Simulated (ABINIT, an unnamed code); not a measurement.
# Cs: phonons from ABINIT and the unnamed code

Cs, cubic, space group Im3̄m (No. 229); a = 6.011 Å. All runs use PBEsol.

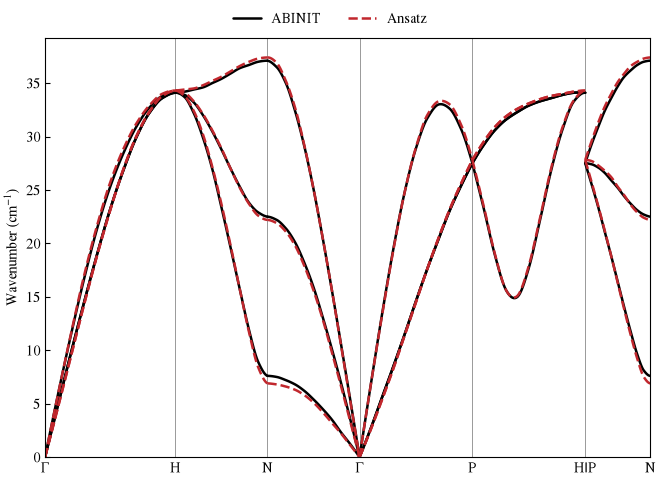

The largest difference at the labelled points that lie on all the meshes is 0.7 cm⁻¹, at N between ABINIT and the unnamed code: 1.9 % of the highest frequency. Besides the program, at least the pseudopotentials, the smearing, the cutoffs and the k-point meshes differ between the runs.

Values given without a source come from calculations.

Measured cost of this study's runs, whether or not they are used above (PBEsol, Cs, 1 atom), on shared hosts:

| program | run | k-mesh | cutoff | q-mesh | hardware | wall time |
| --- | --- | --- | --- | --- | --- | --- |
| unnamed code | DFPT phonons | 12×12×12 | 420 eV | 4×4×4 | 4 threads of Intel Xeon Platinum 8488C (Sapphire Rapids) | 2.2 min |

Each time is that of one step. Some steps read the files of earlier runs, which need not all be listed here.
